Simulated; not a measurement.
# Bi on the Cl site in SrCl₂: how the atoms around it move

Bi on the Cl site in SrCl₂, a crystal with space group Fm3̄m: charge state −1, in a supercell of 48 atoms whose total spin moment was set to 1 μB. The atoms were relaxed with PBE.

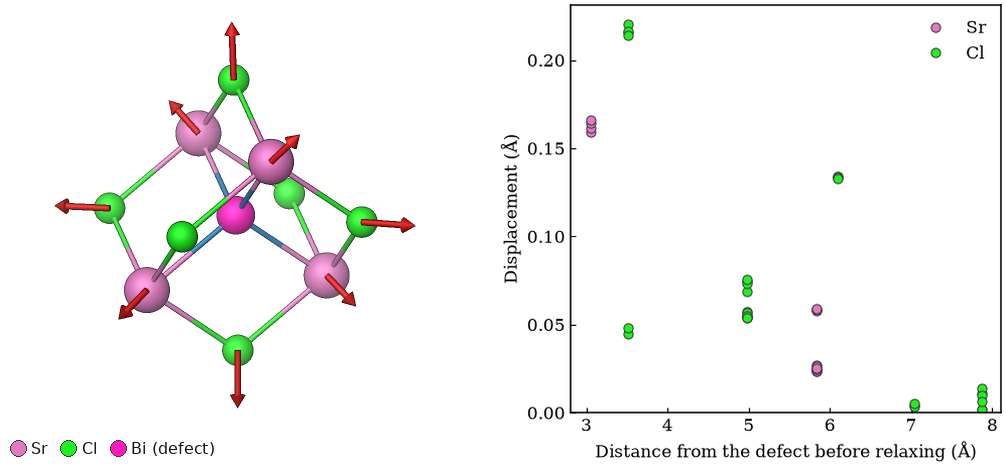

Left: the surroundings of the defect before relaxing, with arrows 7 times as long as the displacements. Right: how far each other atom moves.

The nearest neighbours of the Bi atom are four Sr. Their distance from it grows from 3.05 to 3.18 Å on average. The largest displacement of another atom is 0.22 Å; beyond 6.1 Å, half the shortest distance between a defect and its periodic image, no atom moves by more than 0.02 Å.

The run (relaxation of atoms, PBE, spin-polarised, Sr16BiCl31, 48 atoms, charge -1, k-mesh 1×1×1, cutoff 420 eV) took 2.1 min on 4 threads of Arm Neoverse V2, shared host.
